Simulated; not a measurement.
**Charge state −1 of Nb_Al in AlN (P6_3mc)**

How does the lattice of AlN (P6_3mc) respond to Nb_Al at charge −1, and which states lie at the filling edge? The model is a cell of 72 host atoms with 1 Al taken out and 1 Nb put in.

Method: plane-wave PAW DFT, r2SCAN; relaxation and single points of a defect supercell at fixed charge in a uniform background.

### Step 1. Set-up

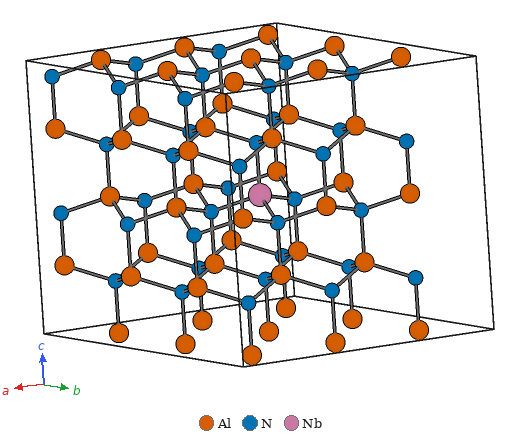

The cell as given, from a free direction (aluminium orange, nitrogen blue, niobium pink). Some periodic images of atoms are drawn too.

The cell holds 72 atoms: 35 Al, 36 N and 1 Nb. Cell: a = 9.320 Å, b = 9.320 Å, c = 9.956 Å, α = 90.0°, β = 90.0°, γ = 120.0°. It derives from AlN (space group P6_3mc). Nearest the centre at fractional (0.444, 0.556, 0.500): Nb34 at 0.00 Å, N11 at 1.89 Å, N43 at 1.89 Å, N35 at 1.89 Å, N40 at 1.90 Å, Al9 at 3.07 Å, Al13 at 3.07 Å, Al41 at 3.07 Å. The cell carries charge −1.

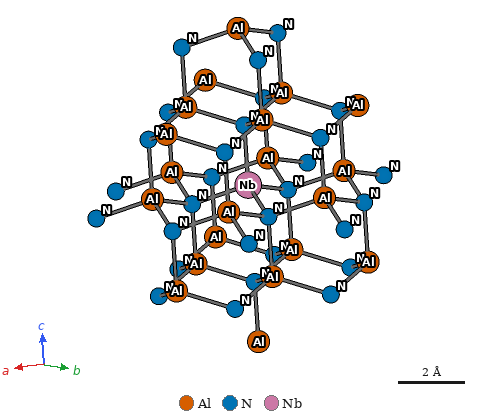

The atoms within 5 Å of the centre.

Coordinates:

```xyz
72
Lattice="9.3196 0.0000 0.0000 -4.6598 8.0710 0.0000 0.0000 0.0000 9.9565" Properties=species:S:1:pos:R:3 pbc="T T T"
Al    1.5533    0.8968    2.4852
Al    0.0000    1.7936    4.9743
N     1.5533    0.8968    4.3848
N     0.0000    1.7936    1.8957
Al    1.5533    0.8968    7.4634
Al    0.0000    1.7936    9.9525
N     1.5533    0.8968    9.3631
N     0.0000    1.7936    6.8739
Al    0.0000    3.5871    2.4852
Al   -1.5533    4.4839    4.9743
N     0.0000    3.5871    4.3848
N    -1.5533    4.4839    1.8957
Al    0.0000    3.5871    7.4634
Al   -1.5533    4.4839    9.9525
N     0.0000    3.5871    9.3631
N    -1.5533    4.4839    6.8739
Al   -1.5533    6.2774    2.4852
Al   -3.1065    7.1742    4.9743
N    -1.5533    6.2774    4.3848
N    -3.1065    7.1742    1.8957
Al   -1.5533    6.2774    7.4634
Al   -3.1065    7.1742    9.9525
N    -1.5533    6.2774    9.3631
N    -3.1065    7.1742    6.8739
Al    4.6598    0.8968    2.4852
Al    3.1065    1.7936    4.9743
N     4.6598    0.8968    4.3848
N     3.1065    1.7936    1.8957
Al    4.6598    0.8968    7.4634
Al    3.1065    1.7936    9.9525
N     4.6598    0.8968    9.3631
N     3.1065    1.7936    6.8739
Al    3.1065    3.5871    2.4852
Nb    1.5533    4.4839    4.9743
N     3.1065    3.5871    4.3848
N     1.5533    4.4839    1.8957
Al    3.1065    3.5871    7.4634
Al    1.5533    4.4839    9.9525
N     3.1065    3.5871    9.3631
N     1.5533    4.4839    6.8739
Al    1.5533    6.2774    2.4852
Al    0.0000    7.1742    4.9743
N     1.5533    6.2774    4.3848
N     0.0000    7.1742    1.8957
Al    1.5533    6.2774    7.4634
Al    0.0000    7.1742    9.9525
N     1.5533    6.2774    9.3631
N     0.0000    7.1742    6.8739
Al    7.7663    0.8968    2.4852
Al    6.2130    1.7936    4.9743
N     7.7663    0.8968    4.3848
N     6.2130    1.7936    1.8957
Al    7.7663    0.8968    7.4634
Al    6.2130    1.7936    9.9525
N     7.7663    0.8968    9.3631
N     6.2130    1.7936    6.8739
Al    6.2130    3.5871    2.4852
Al    4.6598    4.4839    4.9743
N     6.2130    3.5871    4.3848
N     4.6598    4.4839    1.8957
Al    6.2130    3.5871    7.4634
Al    4.6598    4.4839    9.9525
N     6.2130    3.5871    9.3631
N     4.6598    4.4839    6.8739
Al    4.6598    6.2774    2.4852
Al    3.1065    7.1742    4.9743
N     4.6598    6.2774    4.3848
N     3.1065    7.1742    1.8957
Al    4.6598    6.2774    7.4634
Al    3.1065    7.1742    9.9525
N     4.6598    6.2774    9.3631
N     3.1065    7.1742    6.8739
```

Screening for the image-charge correction: ε∞ = (4.49, 4.49, 4.72), ε0 = (8.15, 8.15, 9.65), computed on the host (DFPT, PBEsol, on the r2SCAN cell), and a cell off the functional's own equilibrium shifts the ionic part.

The cell's shortest repeat is 9.3 Å.

Spin is on, and the cell's moment is fixed at 1 μB.

### Step 2. Relaxing the atoms, r2SCAN

Random displacements of about 0.05 Å break the site symmetry at the start, so that the relaxation can reach a distorted minimum if there is one. Forces are taken at one point at (¼, ¼, ¼). The cell holds 1 electron more than the neutral one, with a uniform background that keeps it neutral on the whole. The electron count is odd, so at least one spin is unpaired; this run locks the moment at 1 μB.

qm1_M1.relax/input.yaml

```yaml
crystal:
  lattice:
    - [9.31956554, 9.0e-08, 0.0]
    - [-4.65978284, 8.07098046, 0.0]
    - [0.0, 0.0, 9.95647772]
  atoms:
    - { symbol: Al, position: [0.22222222, 0.11111111, 0.24960167] }
    - { symbol: Al, position: [0.11111111, 0.22222222, 0.49960167] }
    - { symbol: "N", position: [0.22222222, 0.11111111, 0.44039833] }
    - { symbol: "N", position: [0.11111111, 0.22222222, 0.19039833] }
    - { symbol: Al, position: [0.22222222, 0.11111111, 0.74960167] }
    - { symbol: Al, position: [0.11111111, 0.22222222, 0.99960167] }
    - { symbol: "N", position: [0.22222222, 0.11111111, 0.94039833] }
    - { symbol: "N", position: [0.11111111, 0.22222222, 0.69039833] }
    - { symbol: Al, position: [0.22222222, 0.44444444, 0.24960167] }
    - { symbol: Al, position: [0.11111111, 0.55555556, 0.49960167] }
    - { symbol: "N", position: [0.22222222, 0.44444444, 0.44039833] }
    - { symbol: "N", position: [0.11111111, 0.55555556, 0.19039833] }
    - { symbol: Al, position: [0.22222222, 0.44444444, 0.74960167] }
    - { symbol: Al, position: [0.11111111, 0.55555556, 0.99960167] }
    - { symbol: "N", position: [0.22222222, 0.44444444, 0.94039833] }
    - { symbol: "N", position: [0.11111111, 0.55555556, 0.69039833] }
    - { symbol: Al, position: [0.22222222, 0.77777778, 0.24960167] }
    - { symbol: Al, position: [0.11111111, 0.88888889, 0.49960167] }
    - { symbol: "N", position: [0.22222222, 0.77777778, 0.44039833] }
    - { symbol: "N", position: [0.11111111, 0.88888889, 0.19039833] }
    - { symbol: Al, position: [0.22222222, 0.77777778, 0.74960167] }
    - { symbol: Al, position: [0.11111111, 0.88888889, 0.99960167] }
    - { symbol: "N", position: [0.22222222, 0.77777778, 0.94039833] }
    - { symbol: "N", position: [0.11111111, 0.88888889, 0.69039833] }
    - { symbol: Al, position: [0.55555556, 0.11111111, 0.24960167] }
    - { symbol: Al, position: [0.44444444, 0.22222222, 0.49960167] }
    - { symbol: "N", position: [0.55555556, 0.11111111, 0.44039833] }
    - { symbol: "N", position: [0.44444444, 0.22222222, 0.19039833] }
    - { symbol: Al, position: [0.55555556, 0.11111111, 0.74960167] }
    - { symbol: Al, position: [0.44444444, 0.22222222, 0.99960167] }
    - { symbol: "N", position: [0.55555556, 0.11111111, 0.94039833] }
    - { symbol: "N", position: [0.44444444, 0.22222222, 0.69039833] }
    - { symbol: Al, position: [0.55555556, 0.44444444, 0.24960167] }
    - { symbol: Nb, position: [0.44444444, 0.55555556, 0.49960167], spin: 1.0 }
    - { symbol: "N", position: [0.55555556, 0.44444444, 0.44039833] }
    - { symbol: "N", position: [0.44444444, 0.55555556, 0.19039833] }
    - { symbol: Al, position: [0.55555556, 0.44444444, 0.74960167] }
    - { symbol: Al, position: [0.44444444, 0.55555556, 0.99960167] }
    - { symbol: "N", position: [0.55555556, 0.44444444, 0.94039833] }
    - { symbol: "N", position: [0.44444444, 0.55555556, 0.69039833] }
    - { symbol: Al, position: [0.55555556, 0.77777778, 0.24960167] }
    - { symbol: Al, position: [0.44444444, 0.88888889, 0.49960167] }
    - { symbol: "N", position: [0.55555556, 0.77777778, 0.44039833] }
    - { symbol: "N", position: [0.44444444, 0.88888889, 0.19039833] }
    - { symbol: Al, position: [0.55555556, 0.77777778, 0.74960167] }
    - { symbol: Al, position: [0.44444444, 0.88888889, 0.99960167] }
    - { symbol: "N", position: [0.55555556, 0.77777778, 0.94039833] }
    - { symbol: "N", position: [0.44444444, 0.88888889, 0.69039833] }
    - { symbol: Al, position: [0.88888889, 0.11111111, 0.24960167] }
    - { symbol: Al, position: [0.77777778, 0.22222222, 0.49960167] }
    - { symbol: "N", position: [0.88888889, 0.11111111, 0.44039833] }
    - { symbol: "N", position: [0.77777778, 0.22222222, 0.19039833] }
    - { symbol: Al, position: [0.88888889, 0.11111111, 0.74960167] }
    - { symbol: Al, position: [0.77777778, 0.22222222, 0.99960167] }
    - { symbol: "N", position: [0.88888889, 0.11111111, 0.94039833] }
    - { symbol: "N", position: [0.77777778, 0.22222222, 0.69039833] }
    - { symbol: Al, position: [0.88888889, 0.44444444, 0.24960167] }
    - { symbol: Al, position: [0.77777778, 0.55555556, 0.49960167] }
    - { symbol: "N", position: [0.88888889, 0.44444444, 0.44039833] }
    - { symbol: "N", position: [0.77777778, 0.55555556, 0.19039833] }
    - { symbol: Al, position: [0.88888889, 0.44444444, 0.74960167] }
    - { symbol: Al, position: [0.77777778, 0.55555556, 0.99960167] }
    - { symbol: "N", position: [0.88888889, 0.44444444, 0.94039833] }
    - { symbol: "N", position: [0.77777778, 0.55555556, 0.69039833] }
    - { symbol: Al, position: [0.88888889, 0.77777778, 0.24960167] }
    - { symbol: Al, position: [0.77777778, 0.88888889, 0.49960167] }
    - { symbol: "N", position: [0.88888889, 0.77777778, 0.44039833] }
    - { symbol: "N", position: [0.77777778, 0.88888889, 0.19039833] }
    - { symbol: Al, position: [0.88888889, 0.77777778, 0.74960167] }
    - { symbol: Al, position: [0.77777778, 0.88888889, 0.99960167] }
    - { symbol: "N", position: [0.88888889, 0.77777778, 0.94039833] }
    - { symbol: "N", position: [0.77777778, 0.88888889, 0.69039833] }
  host:
    repeats: [3, 3, 2]
    atoms:
      - { symbol: Al, position: [0.66666667, 0.33333333, 0.49920333] }
      - { symbol: Al, position: [0.33333333, 0.66666667, 0.99920333] }
      - { symbol: "N", position: [0.66666667, 0.33333333, 0.88079667] }
      - { symbol: "N", position: [0.33333333, 0.66666667, 0.38079667] }
total_charge: -1
basis:
  ecutwfc: 500
  xc_grid: 2
hamiltonian:
  xc: r2scan
  pseudopotentials: { kind: paw, paw: { folder: soft_1 } }
kpoints:
  mp_grid: { grid: [1, 1, 1], shift: [0.25, 0.25, 0.25] }
magnetization:
  spin_polarized: true
  initial_magnetization: 1
  spin_locking: { lock_magnetization: hard }
scf:
  occupations: { method: fixed }
  max_iter: 60
output:
  forces: true
  charged_corrections:
    epsilon: [4.49, 4.49, 4.72]
    static_epsilon: [8.15, 8.15, 9.65]
    defect_position: [0.444444, 0.555556, 0.499602]
relax:
  f_tol: 0.02
  max_steps: 80
  random_displacement: { amplitude: 0.05, seed: 2956 }
checkpoint:
  write: "../qm1_M1.relax.run"
  compress: false
  write_wavefunctions: true
  write_every: 100000
```

Run with:

```bash
$ dft run input.yaml --threads 4 --pin off --max-ram 15073MiB --backend cpu --events-out ev --progress --plain --runs-dir out
```

Numbers of over 12 decimals in the logs are rounded to 6 here.

Output:

```text
[... repeated set-up lines and file paths are left out, and long positions are rounded to six places ...]
Warning: This run holds its total moment fixed (magnetization.spin_locking.lock_magnetization: hard) and mixes its density by anderson or broyden (scf.mixing.algorithm, typed or taken by auto). [...]
Engine: dft, x86_64-unknown-linux-gnu
Pseudopotentials: kind: paw
Pseudopotential: Al, paw, valence charge 3, recommended cutoff 500 eV (meta_gga), soft_1/Al.paw
Pseudopotential: N, paw, valence charge 5, recommended cutoff 500 eV (meta_gga), soft_1/N.paw
Pseudopotential: Nb, paw, valence charge 13, recommended cutoff 500 eV (meta_gga), soft_1/Nb.paw
Functional definition: r2SCAN
  parameter k0 = 0.174
  parameter k1 = 0.065
  parameter a1 = 4.9479
  exchange = r2scan_x(k0 = k0, k1 = k1, a1 = a1)
  correlation = r2scan_c
Crystal: 72 atoms, lattice volume = 748.907 Å³
Basis set: ecut = 500 eV, 18913 PW (Γ), exchange–correlation on 144×144×150 points (8 copies of the dense FFT grid, shifted against one another)
Bands: 222, of which v1, the nominal top of the filled ones, is band 150 counted from 1 (149 counted from 0)
Symmetry: 1 space group operations
k-points: 1
Non-local potential: Al, projectors of the file, l = 0: 2, l = 1: 2, l = 2: 1
Non-local potential: N, projectors of the file, l = 0: 2, l = 1: 2, l = 2: 1
Non-local potential: Nb, projectors of the file, l = 0: 3, l = 1: 2, l = 2: 2, l = 3: 1
PAW form: soft (Blöchl's): semilocal exchange-correlation on the pseudo side does not see the compensation charge
PAW frozen core: Al, regenerated for the run's functional (the file was generated under x = pbe(κ = 0.804, μ = 0.219515), c = pbe(β = 0.066725))
PAW frozen core: N, regenerated for the run's functional (the file was generated under x = pbe(κ = 0.804, μ = 0.219515), c = pbe(β = 0.066725))
PAW frozen core: Nb, regenerated for the run's functional (the file was generated under x = pbe(κ = 0.804, μ = 0.219515), c = pbe(β = 0.066725))
PAW one-centre angular grid: Al, 302 points (default); XC on 160 Gauss nodes
PAW one-centre angular grid: N, 302 points (default); XC on 160 Gauss nodes
PAW one-centre angular grid: Nb, 590 points (default); XC on 160 Gauss nodes
Initial density: superposition of atomic densities (chi_scale 0.1, normalization cell, long waves kept (reshape's long-wave potential 0.26 eV rms))
Starting moments: Σ|m| = 1 μB on 1 of 72 sites
Initial wavefunctions: pseudopotential atomic-orbital guess
Functional: x = r2scan, c = r2scan; τ floored in thin density (d = 2e-4 eV/Å³)
SCF iter   1: F=—  HF=-37464.600814 eV  |F-HF|=—  |Δ(HF+E_count)|=         —  Δρ=6.60e-2 (↑6.56e-2 ↓6.60e-2)  dr2=1.68e2  dr2_τ=4.85e0  dr2_m=1.95e-1  M=1.000 μB ∫|m|=1.092 μB  β_m=1.20  ethr=3.10e-3  ⟨swp⟩=5.0  Hψ=1508  notcnv=0  defer=138
preconditioner: auto → Resta (q_TF=auto, 2.341 Å⁻¹)  ε∞=3.4  [insulator: Δε(μ)=0.047 eV  Ē_g=14.998 eV  n_scr=162 (ndim 8)  ℏωp=23.1 eV  f_vac=0.000  ε∞_Penn≈3.4]
spin=Collinear: Resta preconditioning applied to the charge; magnetization (m = ρ↑ − ρ↓) channel mixes plain (no charge-response kernel on spin).
SCF iter   2: F=—  HF=-37432.690539 eV  |F-HF|=—  |Δ(HF+E_count)|=    3.19e1  Δρ=3.46e-2 (↑3.46e-2 ↓3.44e-2)  dr2=4.61e1  dr2_τ=3.58e-1  dr2_m=3.23e-2  M=1.000 μB ∫|m|=1.462 μB  β_m=1.20  ethr=3.10e-3  ⟨swp⟩=3.0  Hψ=770  notcnv=0  defer=141  κ⁻¹=1.0e0(r=1)
SCF iter   3: F=—  HF=-37428.652925 eV  |F-HF|=—  |Δ(HF+E_count)|=    4.04e0  Δρ=1.76e-2 (↑1.74e-2 ↓1.76e-2)  dr2=5.78e0  dr2_τ=6.46e-2  dr2_m=1.76e-2  M=1.000 μB ∫|m|=2.167 μB  β_m=1.20  ethr=3.10e-3  ⟨swp⟩=3.5  Hψ=944  notcnv=0  defer=131  κ⁻¹=6.6e-2(r=2)
SCF iter   4: F=—  HF=-37429.302717 eV  |F-HF|=—  |Δ(HF+E_count)|=   6.50e-1  Δρ=1.21e-2 (↑1.20e-2 ↓1.21e-2)  dr2=2.34e0  dr2_τ=3.30e-2  dr2_m=2.16e-3  M=1.000 μB ∫|m|=2.357 μB  β_m=1.20  ethr=1.93e-3  ⟨swp⟩=2.0  Hψ=323  notcnv=0  defer=139  κ⁻¹=8.0e-3(r=3)
[...]
Magnetization: 1.0000 μB (150.0000 up, 149.0000 down)
Absolute magnetization: 2.1630 μB (∫|ρ↑−ρ↓|, with the PAW one-centre terms)
Spin contamination: 0.7178 ħ² per cell (⟨S²⟩ above its minimum at these occupations)
Per-site moments (μB) at R_I (Å): [(0.000175529, 0.776913), (0.00217152, 0.750662), (-0.00076291, 0.778674), [... 69 left out ...]
Free energy (F): -37433.648494 eV
Harris-Foulkes:  -37433.648494 eV  (|F-HF|=1.75e-8)
Internal energy: -37433.648494 eV  (E = F + TS)
E sigma→0 (E₀):  -37433.648494 eV
Fermi energy:    11.206756 (↑ 10.775078, ↓ 11.206756) eV
--- Per-component energies (eV) ---
  E_band       = 298.290289
  E_kinetic    = 6057.785615
  E_local      = -8827.635085  (includes V_loc(G=0)·N_el)
  E_nonlocal   = 1662.638261
  E_hartree    = 3312.274957
  E_xc         = -3604.058487
  E_vxc        = -4452.348111  (∫ρ·V_xc dr)
  E_paw        = -24407.520349  (= ΣΔE_a)
  E_vpaw       = -1006.428059  (= ΣTr[D̂ρ^β])
  E_aug_tail   = 0.000370  (compensation charges beyond the density's cutoff)
  E_vtau       = 239.726483  (kinetic-family band-sum trace: ∫τ·v_τ [+ j·A + Jᵃ·Aᵃ] dr)
  E_ewald      = -11623.773229
  E_core_change = -3.360547  (= ΣΔE_core)
  E_smearing   = -0.000000  (= −TS)
  E_closure    = 0.000000  (closes the sum)
  E_deformation_potential = -17.536493  (in the stress; not in F)
  Σ components = -37433.648494   (vs F -37433.648494, Δ=0.00e0)
--- Forces (eV/Å), atoms counted from 1 ---
  atom   1  Al    -0.00023660     0.00107527     0.00077474
  atom   2  Al    -0.00080582     0.00058872     0.00069017
  [... 6 atoms left out ...]
  atom   9  Al     0.00234105     0.00114184     0.00226579
  [... 1 atom left out ...]
  atom  11  N     -0.00126890    -0.00016354     0.00084641
  [... 1 atom left out ...]
  atom  13  Al    -0.00155938    -0.00025880     0.00064371
  [... 20 atoms left out ...]
  atom  34  Nb    -0.00889369    -0.00016746    -0.00413244
  atom  35  N      0.00407799    -0.00258259     0.00171058
  [... 1 atom left out ...]
  atom  37  Al     0.00159761    -0.00129089     0.00221010
  [... 2 atoms left out ...]
  atom  40  N      0.00200138     0.00003116     0.00359756
  atom  41  Al     0.00022893    -0.00245287    -0.00258327
  [... 1 atom left out ...]
  atom  43  N      0.00165159     0.00136405     0.00355490
  [... 1 atom left out ...]
  atom  45  Al    -0.00017584     0.00135209     0.00248006
  [... 27 atoms left out ...]
  max |Σ_I F_I| component: 5.80e-2 eV/Å
--- Charged-cell corrections in eV (Makov–Payne, q = -1.000 e, ε = [8.150, 8.150, 9.650]) ---
  F (periodic)     = -37433.648494  (uncorrected; the corrections below are reported, never added to it)
  E_corr1          = +0.262777  (monopole, q²α_M/2ε̄L, of the cell on which ε is isotropic)
  F Makov-Payne    = -37433.385717  (F + E_corr1; no measured alignment; for a localised charge, not one spread in a band: unchecked)
  no potential alignment in this run, which stands beside a crystal: run the host's input off dft write-host-input, and read the two finished runs by dft place-levels (neither reads a slab, a wire or a sheet, whose cell leaves a vacuum)
--- Band table (eV) ---
  k-point 0 ↑: bands = ["-46.2479", "-22.1197", "-21.9477", "-21.5895", [... 214 left out ...] "18.0470", "18.1232", "18.1584", "18.2302"]
  k-point 0 ↓: bands = ["-45.5690", "-21.2805", "-21.2032", "-20.7332", [... 214 left out ...] "18.0585", "18.1131", "18.1652", "18.2462"]
--- Relaxed structure (15 steps of the walk, 11 accepted, 0 SCFs on fresh bases) ---
  F+E_penalty+E_count = -37433.64849420 eV   max|allowed force component| = 8.860e-3 eV/Å
  atoms:
    - { symbol: Al, position: [0.222033, 0.111032, 0.250017] }
    - { symbol: Al, position: [0.105937, 0.217179, 0.500829] }
    [... 6 atoms left out ...]
    - { symbol: Al, position: [0.213445, 0.439466, 0.244577] }
    [... 1 atom left out ...]
    - { symbol: N, position: [0.187195, 0.422989, 0.428982] }
    [... 1 atom left out ...]
    - { symbol: Al, position: [0.225619, 0.446488, 0.749022] }
    [... 20 atoms left out ...]
    - { symbol: Nb, position: [0.437549, 0.562029, 0.468906] }
    - { symbol: N, position: [0.568091, 0.431061, 0.438646] }
    [... 1 atom left out ...]
    - { symbol: Al, position: [0.555141, 0.444082, 0.750266] }
    [... 2 atoms left out ...]
    - { symbol: N, position: [0.445951, 0.553283, 0.698824] }
    - { symbol: Al, position: [0.559854, 0.785840, 0.244553] }
    [... 1 atom left out ...]
    - { symbol: N, position: [0.576480, 0.812266, 0.428934] }
    [... 1 atom left out ...]
    - { symbol: Al, position: [0.552768, 0.773655, 0.748982] }
    [... 27 atoms left out ...]
[key lines of the parts left out:]
SCF converged after 2 iterations
```

The job ended after 3.3 min (4 threads of Intel Xeon 6975P-C (Granite Rapids), shared host; peak memory 2.8 GiB).

(Part 1 of 2 ends here.)

[Logs are printed without paths, hosts, clocks, repeated set-up lines and the standing remarks that a program may print on its own settings, such as how far it seeks lower states.]

[Hosts, paths, dates, database ids (printed as entryN), source tags and the programs' standing remarks are cut or masked in the printed files.]

[A defect's name tells the site on which it was built; relaxed atoms can leave that site.]

[For some hosts the program warned that the k-mesh of the response run may be too coarse for force constants and the static dielectric constant; such warnings are not shown here.]
